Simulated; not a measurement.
# Infrared and Raman lines of H₂

H₂ in the orthorhombic space group Cmce; a = 5.132 Å, b = 4.608 Å and c = 4.611 Å. Zone-centre modes computed with PBEsol by linear response (a plane-wave cutoff of 420 eV and 6 × 6 × 6 k-points), at the computed lattice constants. Each line is drawn with a width of 8 cm⁻¹, chosen for the plot; the lines are those of transverse modes, and the longitudinal ones of polar modes lie higher.

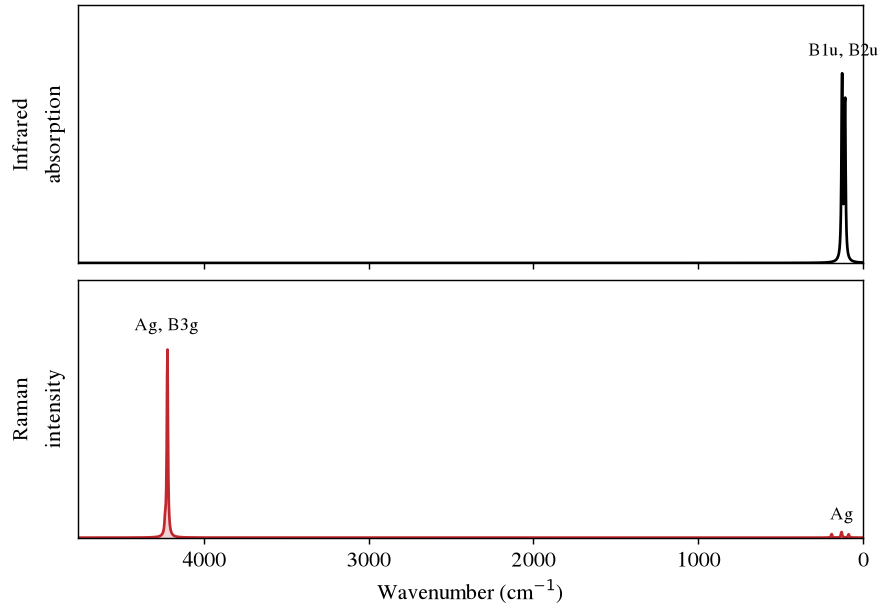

**At which wavenumber is the strongest infrared line?** 127.8 cm⁻¹.

**How many lines does the infrared spectrum show, counting those above 3 % of the strongest?** Two, although there are 9 optical modes at the zone centre.

**Is there a mode that shows in both spectra, and what does that say about the crystal?** No. That fits a crystal with a centre of inversion.

Away from the zone centre this structure has imaginary frequencies with PBEsol, so it isn't stable at this level.

Whether H₂ takes this structure at room conditions isn't tested here.

The run (DFPT phonons and Raman tensors, PBEsol, H, 4 atoms, k-mesh 6×6×6, cutoff 420 eV) took 10 s on 4 threads of Arm Neoverse V2, shared host.
